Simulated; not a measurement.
**TiSe2: optical spectrum from first principles**

What colour and refractive index does TiSe2 have at this level of theory? The cell comes from an older database entry, whose edges can differ from later determinations, mostly by under a per cent.

Calculated with an electronic-structure code; DFT, PBE, plane-wave PAW, default files, scalar-relativistic, independent-particle optical response without local fields.

## Step 1: The starting structure

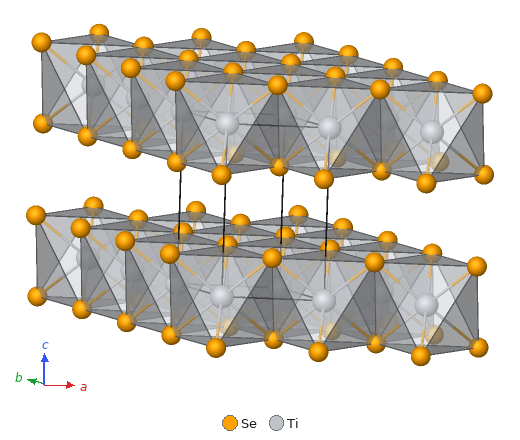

The cell as given, slightly off an axis (selenium orange, titanium light grey). 2×3×1 cells are drawn. Some periodic images of atoms are drawn too.

Coordinates:

```cif
data_structure
_symmetry_space_group_name_H-M 'P 1'
_symmetry_Int_Tables_number 1
_cell_length_a 3.5360
_cell_length_b 3.5360
_cell_length_c 6.0040
_cell_angle_alpha 90.000
_cell_angle_beta 90.000
_cell_angle_gamma 120.000
_cell_volume 65.01
loop_
_atom_site_label
_atom_site_type_symbol
_atom_site_fract_x
_atom_site_fract_y
_atom_site_fract_z
_atom_site_occupancy
Se1 Se 0.66667 0.33333 0.74480 1
Se2 Se 0.33333 0.66667 0.25520 1
Ti3 Ti 0.00000 0.00000 0.00000 1
```

## Step 2: Ground state and bands

First the ground state: is it a metal or has it a gap?

This step: DFT, PBE, plane-wave PAW, default files, scalar-relativistic, ground state.

input.yaml reads:

```yaml
crystal:
  lattice:
    - [3.536, 0.0, 0.0]
    - [-1.768, 3.0622658278, 0.0]
    - [0.0, 0.0, 6.004]
  atoms:
    - { symbol: Se, position: [0.6666666667, 0.3333333333, 0.7448] }
    - { symbol: Se, position: [0.3333333333, 0.6666666667, 0.2552] }
    - { symbol: Ti, position: [0.0, 0.0, 0.0] }
kpoints:
  mp_grid: { grid: [7, 7, 4] }
  band_path:
    path:
      - [[0.0, 0.0, 0.0], [0.5, 0.0, 0.0], [0.33333333, 0.33333333, 0.0], [0.0, 0.0, 0.0], [0.0, 0.0, 0.5], [0.5, 0.0, 0.5], [0.33333333, 0.33333333, 0.5], [0.0, 0.0, 0.5]]
      - [[0.5, 0.0, 0.5], [0.5, 0.0, 0.0]]
      - [[0.33333333, 0.33333333, 0.0], [0.33333333, 0.33333333, 0.5]]
    npoints: 6
scf:
  occupations: { method: fermi_dirac, width: 0.05 }
  n_extra_bands: 7
hamiltonian:
  xc: pbe
  pseudopotentials: { kind: paw }
output:
  forces: true
  stress: true
  populations: true
  write_bands: true
  write_density: true
  write_potential: true
  elf: true
  volumetric_format: npy
```

The run is started by

```console
dft run input.yaml --threads 4 --pin off --max-ram 8192MiB --backend cpu --events-out ev --progress --plain --runs-dir out
```

Numbers of over 12 decimals in the logs are rounded to 6 here.

The log of the run:

```text
scf.n_extra_bands = 7 over 22 filled bands (N_el = 44.0): the run solves 29 bands
Engine: dft, x86_64-unknown-linux-gnu
Pseudopotentials: kind: paw
Pseudopotential: Se, paw, valence charge 16, recommended cutoff 420 eV (normal), Se.paw
Pseudopotential: Ti, paw, valence charge 12, recommended cutoff 420 eV (normal), Ti.paw
Functional definition: PBE
  parameter kappa = 0.804
  parameter beta = 0.066725
  exchange = pbe_x(kappa = kappa, mu = beta*pi^2/3)
  correlation = pbe_c(beta = beta)
Crystal: 3 atoms, lattice volume = 65.012 Å³
Basis set: ecut = 420 eV, 1287 PW (Γ), exchange–correlation on 48×48×90 points (8 copies of the dense FFT grid, shifted against one another)
Bands: 29, of which v1, the nominal top of the filled ones, is band 22 counted from 1 (21 counted from 0)
Symmetry: 12 space group operations
Space group: P-3m1 (ITA 164), of the structure as read, at distance tolerance 4.0e-5 Å
k-points: 28 of 196
Non-local potential: Se, projectors of the file, l = 0: 2, l = 1: 2, l = 2: 3, l = 3: 1
Non-local potential: Ti, projectors of the file, l = 0: 3, l = 1: 2, l = 2: 3, l = 3: 1
PAW form: soft (Blöchl's): semilocal exchange-correlation on the pseudo side does not see the compensation charge
PAW one-centre angular grid: Se, 590 points (default); XC on 64 Gauss nodes
PAW one-centre angular grid: Ti, 590 points (default); XC on 64 Gauss nodes
Initial density: superposition of atomic densities (neutral atoms: chi_scale 0, normalization atom), corrected by the library's trained network
Initial wavefunctions: pseudopotential atomic-orbital guess
Functional: x = pbe(κ = 0.804, μ = 0.219515), c = pbe(β = 0.066725)
SCF iter   1: F=—  HF=-13441.172300 eV  |F-HF|=—  |Δ(HF+E_count)|=         —  Δρ=2.05e-3  dr2=5.37e-3  ethr=1.77e-3  ⟨swp⟩=5.9  Hψ=3408  notcnv=0  defer=2
preconditioner: auto → LDOS  [metal: Δε(μ)=0.119 eV  Ē_g=8.632 eV  σ=0.050 eV  W_gap=0.49  n_scr=22 (ndim 8)  ℏωp=18.4 eV  f_vac=0.032  D(μ)=1.08/eV (n_scr^D=2)  β→1.0]
SCF iter   2: F=—  HF=-13441.173248 eV  |F-HF|=—  |Δ(HF+E_count)|=   9.48e-4  Δρ=2.46e-3  dr2=8.72e-3  ethr=1.22e-5  ⟨swp⟩=2.0  Hψ=1196  notcnv=0  defer=19
SCF iter   3: F=—  HF=-13441.172415 eV  |F-HF|=—  |Δ(HF+E_count)|=   8.34e-4  Δρ=4.46e-4  dr2=2.28e-4  ethr=1.22e-5  ⟨swp⟩=2.0  Hψ=907  notcnv=0  defer=19
SCF iter   4: F=—  HF=-13441.172391 eV  |F-HF|=—  |Δ(HF+E_count)|=   2.32e-5  Δρ=2.68e-5  dr2=4.69e-7  ethr=5.19e-7  ⟨swp⟩=1.3  Hψ=798  notcnv=0  defer=19
SCF iter   5: F=—  HF=-13441.172394 eV  |F-HF|=—  |Δ(HF+E_count)|=   2.79e-6  Δρ=1.49e-5  dr2=2.03e-7  ethr=1.07e-9  ⟨swp⟩=2.1  Hψ=1409  notcnv=0  defer=19
SCF iter   6: F=-13441.172394 eV  HF=-13441.172394 eV  |F-HF|=2.40e-9  |Δ(HF+E_count)|=   7.13e-8  Δρ=2.62e-6  dr2=4.19e-9  ethr=2.27e-10  ⟨swp⟩=10.7  Hψ=5054  notcnv=0
SCF 1 converged in 6 iterations: F = -13441.172394 eV  dr2 = 4.19e-9
  greatest PAW one-centre occupation: 1.000 electrons in one spin orbital (limit 2), on the Se atom at site 1 (counted from 0), in its partial waves of l = 2
NSCF: frozen V_eff on 57 k-points
SCF converged after 6 iterations
Free energy (F): -13441.172394 eV
Harris-Foulkes:  -13441.172394 eV  (|F-HF|=2.40e-9)
Internal energy: -13441.163368 eV  (E = F + TS)
E sigma→0 (E₀):  -13441.167881 eV
Entropy (-TS):   -0.009026 eV (-3.009 meV/atom)
Fermi energy:    9.675886 eV
--- Per-component energies (eV) ---
  E_band       = -922.458037
  E_kinetic    = 509.518735
  E_local      = -5777.826034  (includes V_loc(G=0)·N_el)
  E_nonlocal   = -1185.005950
  E_hartree    = 2790.798273
  E_xc         = -307.004375
  E_vxc        = -319.792096  (∫ρ·V_xc dr)
  E_paw        = -4868.996123  (= ΣΔE_a)
  E_vpaw       = 269.051956  (= ΣTr[D̂ρ^β])
  E_aug_tail   = -0.001079  (compensation charges beyond the density's cutoff)
  E_ewald      = -4602.646816
  E_smearing   = -0.009026  (= −TS)
  E_closure    = 0.000000  (closes the sum)
  Σ components = -13441.172394   (vs F -13441.172394, Δ=0.00e0)
--- Forces (eV/Å), atoms counted from 1 ---
  atom   1  Se    -0.00000000     0.00000000    -0.08281049
  atom   2  Se     0.00000000    -0.00000000     0.08281049
  atom   3  Ti     0.00000000    -0.00000000     0.00000000
  max |Σ_I F_I| component: 1.39e-17 eV/Å
--- Stress (GPa, compression-positive) ---
        0.916780       0.000000      -0.000000
        0.000000       0.916780      -0.000000
       -0.000000      -0.000000       2.436861
  P = ⅓ Tr σ = 1.4235 GPa (14.235 kbar)
--- Band table (eV; the first three rows and the last of 28) ---
  k-point 0: bands = [... 18 lower, 7.3461, 9.8379, 10.1263, 10.1263, 10.1269, 10.1269, 10.3166, 12.9783, ... 3 higher]
  k-point 1: bands = [... 18 lower, 7.3733, 8.4861, 10.0112, 10.0112, 10.1223, 10.1223, 10.7706, 13.1412, ... 3 higher]
  k-point 2: bands = [... 18 lower, 7.4017, 7.4017, 9.9068, 9.9068, 10.1130, 10.1130, 10.8883, 13.3020, ... 3 higher]
  k-point 27: bands = [... 18 lower, 6.2985, 6.6754, 7.6119, 7.6205, 10.6522, 10.8288, 11.1359, 12.7118, ... 3 higher]
--- Löwdin populations: 3 sites ---
  site symbol       q [e]
     0     Se     16.2821
     1     Se     16.2821
     2     Ti     11.2870
  spilling = 0.003380 (of n_electrons = 44.000000)
```

The job ended after 0.68 s (4 threads of AMD EPYC 9R45, shared host; peak memory 0.46 GiB; 2.1 s of CPU time).

The column dr2 measures how far the density is from self-consistency, as an energy; F and HF (Harris–Foulkes) agree once it is small.

This step gave:

| Item | Value |
| --- | --- |
| free energy | -13441.1724 eV |
| Fermi energy | 9.676 eV |
| electrons | 44 |
| symmetry operations | 12 |
| pressure | 1.423 GPa |
| volume | 65.01 Å³ |
| gap on the path | 0 eV |

There are states at the Fermi level within the smearing, so the occupations stay smeared and the carriers get a Drude term. The cell is left with a pressure of 1.4 GPa and forces up to 0.08 eV/Å, as it stands unrelaxed at this level.

Electronic bands along the path, in eV, zero at the Fermi level; # counts the bands kept:

```
    point     #3     #4     #5     #6     #7    #8    #9   #10
        Γ  -2.33   0.16   0.45   0.45   0.45  0.45  0.64  3.30
        M  -2.78  -2.72  -2.30  -1.41   0.09  1.34  1.73  3.19
        K  -3.97  -2.59  -2.59  -2.40   1.09  1.62  1.62  2.57
        Γ  -2.33   0.16   0.45   0.45   0.45  0.45  0.64  3.30
        A  -2.27  -2.27   0.23   0.23   0.44  0.44  1.21  3.63
        L  -2.72  -2.51  -1.23  -1.01  -0.17  1.34  1.70  3.08
        H  -3.82  -3.15  -2.10  -2.10   1.10  1.25  1.25  3.39
        A  -2.27  -2.27   0.23   0.23   0.44  0.44  1.21  3.63
jump to L  -2.72  -2.51  -1.23  -1.01  -0.17  1.34  1.70  3.08
        M  -2.78  -2.72  -2.30  -1.41   0.09  1.34  1.73  3.19
jump to K  -3.97  -2.59  -2.59  -2.40   1.09  1.62  1.62  2.57
        H  -3.82  -3.15  -2.10  -2.10   1.10  1.25  1.25  3.39
```

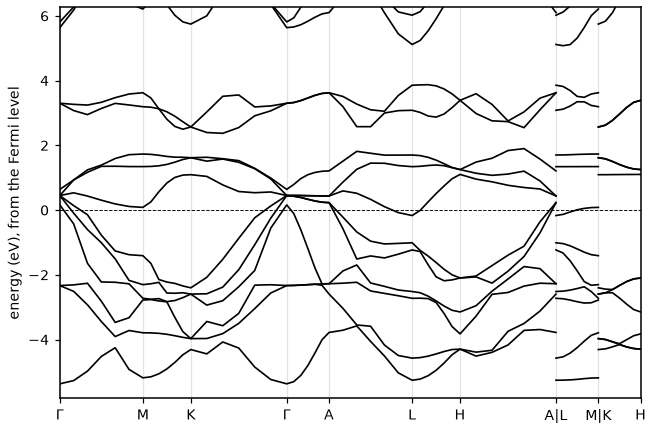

Electronic bands along the path.

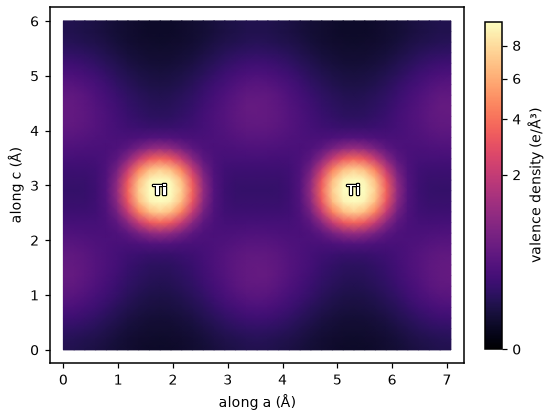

Valence density in the ac plane at fractional y = 0.000, with atoms of Ti within 0.2 Å of it. It is the smooth field of the valence electrons, not physical close to the nuclei. The map starts off the cell's origin, so that atoms lie inside it. The colour scale is stretched toward low values.

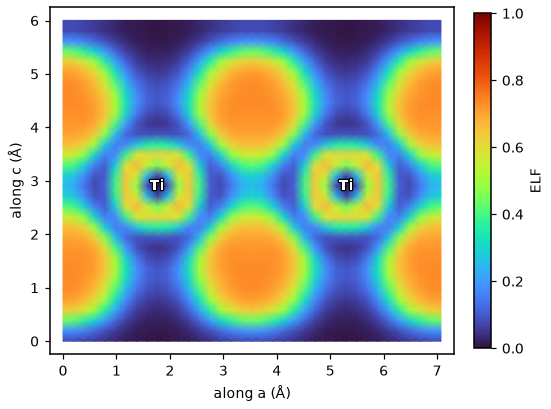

ELF in the ac plane at fractional y = 0.000, with atoms of Ti within 0.2 Å of it. It is the smooth field of the valence electrons, not physical close to the nuclei. The map starts off the cell's origin, so that atoms lie inside it.

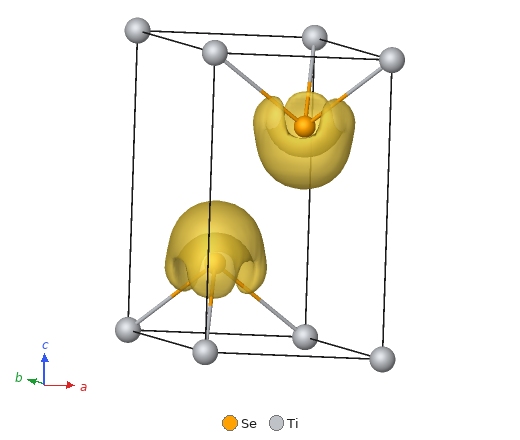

Surface of ELF = 0.78. Bonds to atoms that aren't drawn are left out.

## Step 3: Spectrum

With the density converged, the vertical transitions are summed over the zone.

This step: DFT, PBE, plane-wave PAW, default files, scalar-relativistic, independent-particle optical response without local fields.

input.yaml, the sections that differ from step 2:

```yaml
kpoints:
  mp_grid: { grid: [10, 10, 5] }
scf:
  occupations: { method: fermi_dirac, width: 0.05 }
output:
  optics:
    e_range: [0, 22]
    de: 0.05
    sigma: 0.2
    drude_damping: 0.1
    nscf_kmesh: { grid: [15, 15, 7] }
    bands: { spectra_wanted_up_to: 22 }
# crystal, hamiltonian: as in step 2
```

The log of the run:

```text
[...]
Crystal: 3 atoms, lattice volume = 65.012 Å³
Basis set: ecut = 420 eV, 1287 PW (Γ)
Bands: 27, of which v1, the nominal top of the filled ones, is band 22 counted from 1 (21 counted from 0)
[... 1 set-up line as in the run before ...]
[...]
k-points: 58 of 500
[...]
SCF iter   1: F=—  HF=-13441.176665 eV  |F-HF|=—  |Δ(HF+E_count)|=         —  Δρ=2.63e-3  dr2=9.72e-3  ethr=1.77e-3  ⟨swp⟩=5.7  Hψ=5846  notcnv=0
[...]
SCF iter   9: F=-13441.176670 eV  HF=-13441.176670 eV  |F-HF|=1.82e-12  |Δ(HF+E_count)|=  8.55e-11  Δρ=2.61e-8  dr2=4.46e-13  ethr=1.00e-12  ⟨swp⟩=3.0  Hψ=3408  notcnv=0
SCF 1 converged in 9 iterations: F = -13441.176670 eV  dr2 = 4.46e-13
[...]
NSCF: frozen V_eff on 165 k-points
output.optics: what the bands over the 64 summed would add to eps1, eps2 and the energy-loss function is held between a lower and an upper bound (6 Lanczos steps). eps1, eps2 and their loss function (loss_summed_bands) are given on every row as the summed bands alone make them. Along an axis, on a row where the two bounds hold the loss function to about 1 % of the greater of itself and 0.5 % of |1/eps|, its cell (loss_completed) is given, with the completed eps1 and eps2 that it is formed of (a cell that is left empty reads nan in the table and null in the record). The two bounds hold it so along every axis on all 440 rows up to 22.000 eV. [rest of the remark cut]
SCF converged after 9 iterations
Free energy (F): -13441.176670 eV
[...]
Internal energy: -13441.170749 eV  (E = F + TS)
E sigma→0 (E₀):  -13441.173709 eV
Entropy (-TS):   -0.005921 eV (-1.974 meV/atom)
Fermi energy:    9.654249 eV
[...]
--- Band table (eV; the first three rows and the last of 58) ---
  k-point 0: bands = [... 18 lower, 7.3436, 9.8399, 10.1168, 10.1168, 10.1309, 10.1309, 10.3088, 12.9745, ... 1 higher]
  k-point 1: bands = [... 18 lower, 7.3622, 8.8402, 10.0485, 10.0485, 10.1157, 10.1157, 10.6993, 13.0875, ... 1 higher]
  k-point 2: bands = [... 18 lower, 7.3935, 7.4505, 9.9309, 9.9309, 10.1048, 10.1048, 10.8652, 13.2677, ... 1 higher]
  k-point 57: bands = [... 18 lower, 6.0616, 6.7015, 7.5100, 7.6028, 10.6885, 10.8813, 11.0825, 12.7167, ... 1 higher]
```

Run time: 3.3 min. Hardware: 4 threads; peak memory 2.1 GiB.

This step gave:

* main peak of the optical conductivity above 1 eV, first axis: 9.181 eV
* Drude plasma energy, first axis: 2.676 eV
* bands summed: 64
* spectra valid up to: 33.15 eV
* program's estimate of the k-sum error in Im epsilon: 0.02 %
* electrons in the f-sum: 21.03

The Im ε has structure finer than the step of the table below, so its rows give means over 2 eV, whole bins alone (the curve runs from 0.3 to 22 eV). Peaks (eV: height): E ∥ x or y 1.3: 34.7, 3.4: 11.8; E ∥ z 1.2: 9.19, 3.6: 14.1, 8.4: 7.13.

Im ε against photon energy; means over each step:

```
photon energy (eV)  E ∥ x or y  E ∥ z
                 2        16.6   7.09
                 4        10.2   11.4
                 6        3.69   5.10
                 8        3.89   5.44
                10        4.32   4.05
                12        2.55   2.68
                14        1.56   1.35
                16       0.683  0.615
                18       0.362  0.418
                20       0.229  0.228
```

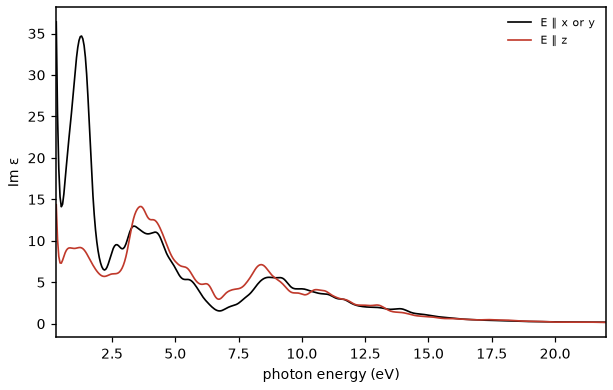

Im ε against photon energy.

The Re ε by photon energy:

```
photon energy (eV)  E ∥ x or y   E ∥ z
                 2       -2.81    7.97
                 4        1.14    3.38
                 6       -2.21  -0.216
                 8        2.84    2.61
                10      -0.611  -0.798
                12       -1.51   -1.67
                14       -1.19   -1.32
                16      -0.737  -0.612
                18      -0.219  -0.218
                20       0.101  0.0629
                22       0.304   0.289
```

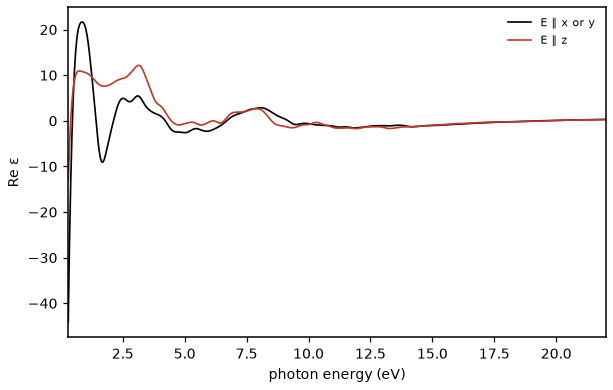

Re ε, plotted against photon energy.

Values under 1 per cm are given as 1. The absorption coefficient by photon energy:

```
photon energy (eV)  E ∥ x or y (1/cm)  E ∥ z (1/cm)
              1.00              2.8e5         1.3e5
              2.00              4.8e5         2.0e5
              3.00              5.0e5         3.2e5
              4.00              9.0e5         8.9e5
              5.00              1.1e6         1.0e6
              6.00              1.1e6         9.6e5
              7.00              5.0e5         7.6e5
              8.00              7.9e5         1.1e6
              9.00              1.4e6         1.7e6
             10.00              1.6e6         1.5e6
             11.00              1.7e6         1.9e6
             12.00              1.8e6         1.9e6
             13.00              1.7e6         1.9e6
             14.00              1.8e6         1.8e6
             15.00              1.7e6         1.6e6
             16.00              1.5e6         1.4e6
             17.00              1.3e6         1.2e6
             18.00              1.0e6         1.1e6
             19.00              7.8e5         8.6e5
             20.00              5.3e5         5.6e5
             21.00              4.3e5         4.2e5
             22.00              3.6e5         3.3e5
```

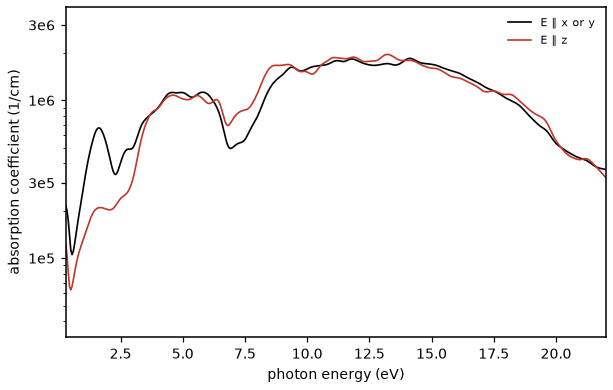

Absorption coefficient against photon energy.

Refractive index n and extinction k against photon energy:

```
photon energy (eV)  n, E ∥ x or y  k, E ∥ x or y  n, E ∥ z  k, E ∥ z
               2.5           2.73           1.59      3.19     0.942
               5.0           1.52           2.21      1.86      2.02
               7.5           1.67          0.744      1.85      1.14
              10.0           1.35           1.56      1.20      1.49
              12.5          0.770           1.33     0.800      1.40
              15.0          0.465           1.11     0.406      1.05
              17.5          0.317          0.648     0.379     0.647
              20.0          0.413          0.264     0.371     0.274
```

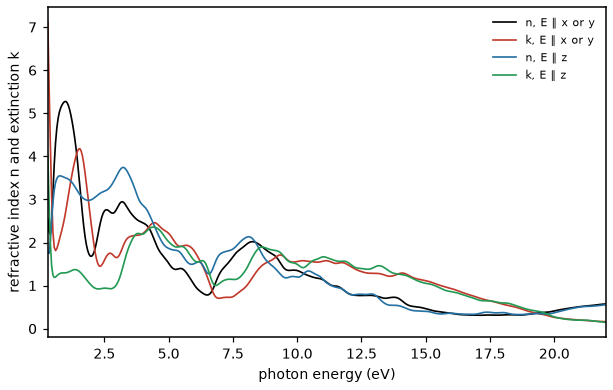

Refractive index n and extinction k against photon energy.

The loss function −Im 1/ε at q → 0 has structure finer than the step of the table below, so its rows give means over 2 eV, whole bins alone (the curve runs from 0.3 to 22 eV). Peaks (eV: height): E ∥ x or y 19.8: 4.07; E ∥ z 19.9: 4.61.

The loss function −Im 1/ε at q → 0 by energy loss; means over each step:

```
energy loss (eV)  E ∥ x or y   E ∥ z
               2      0.0732  0.0534
               4      0.0928  0.0751
               6       0.289   0.204
               8       0.204   0.166
              10       0.227   0.236
              12       0.317   0.289
              14       0.423   0.382
              16       0.723   0.841
              18        2.12    1.96
              20        3.42    3.55
```

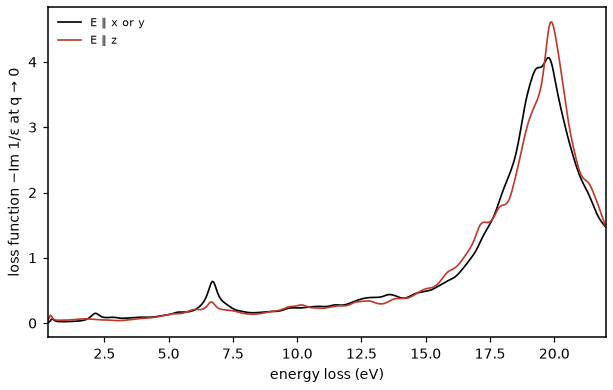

Loss function −Im 1/ε at q → 0, plotted against energy loss.

Optical constants at common wavelengths, from n + ik = √ε:

```
wavelength (nm)  n xy   k xy  R (%) xy  1/α xy   n z    k z  R (%) z  1/α z
           1550  5.12  2.179      51.5   57 nm  3.55  1.289     36.5  96 nm
            800  3.29  4.177      63.3   15 nm  3.11  1.316     33.2  48 nm
            450  2.70  1.748      35.5   20 nm  3.31  0.927     31.9  39 nm
            405  2.87  1.691      35.6   19 nm  3.64  1.131     36.2  28 nm
            365  2.80  2.098      40.6   14 nm  3.64  1.801     41.3  16 nm
            308  2.45  2.224      41.8   11 nm  2.85  2.203     42.1  11 nm
            193  0.79  1.323      36.1   12 nm  1.37  1.526     31.1  10 nm
```

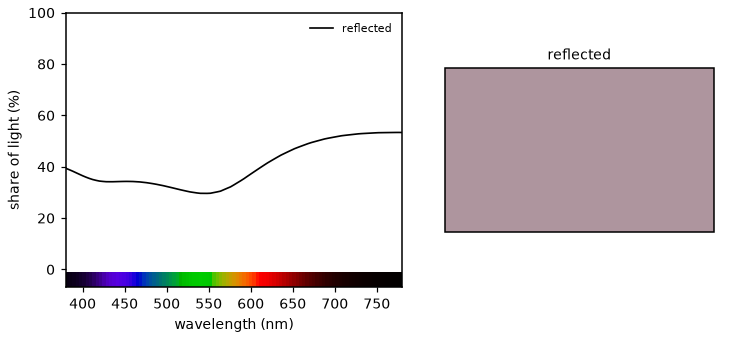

Light reflected across the visible range, with the colour that it makes of daylight (sRGB).

A polished face would reflect 33 % of daylight and look faintly pink-red (CIE x = 0.329, y = 0.316 under D65).

## Step 4: What came out

```
gap on the path                                              : 0 eV
main peak of the optical conductivity above 1 eV, first axis : 9.18 eV
Drude plasma energy, first axis                              : 2.68 eV
```

At this level (PBE, independent particles) TiSe2 is a metal with a Drude plasma energy of 2.7 eV along x, 2.7 eV along y and 1.7 eV along z; it reflects 30 % at 550 nm for E ∥ x. Along x the bare Drude plasma energy is 2.7 eV; Re ε first rises through zero at 0.47 eV, far lower, because interband transitions screen the carriers. Im ε is 15 there, so the loss peak at that energy is weak. A polished face would reflect 33 % of daylight and look faintly pink-red (CIE x = 0.329, y = 0.316 under D65). In the base run ε includes the program's bounded estimate of what the bands above those summed add. The carriers' damping of 0.1 eV is typed, not computed; at 0.8 eV the carriers give 6 % of Im ε along the first axis; the rest comes from the sum over bands, which at low energy also holds close bands and the noise of the mesh. The run has no spin polarisation; magnetic order or correlation, untested here, could change the spectrum. The Fermi-Dirac width of 0.05 eV acts as an electron temperature of 580 K in the carriers' term.

[Logs are printed without paths, hosts, clocks, repeated set-up lines and the standing remarks that a program may print on its own settings, such as how far it seeks lower states.]

[Hosts, paths, dates, database ids (printed as entryN), source tags and the programs' standing remarks are cut or masked in the printed files.]
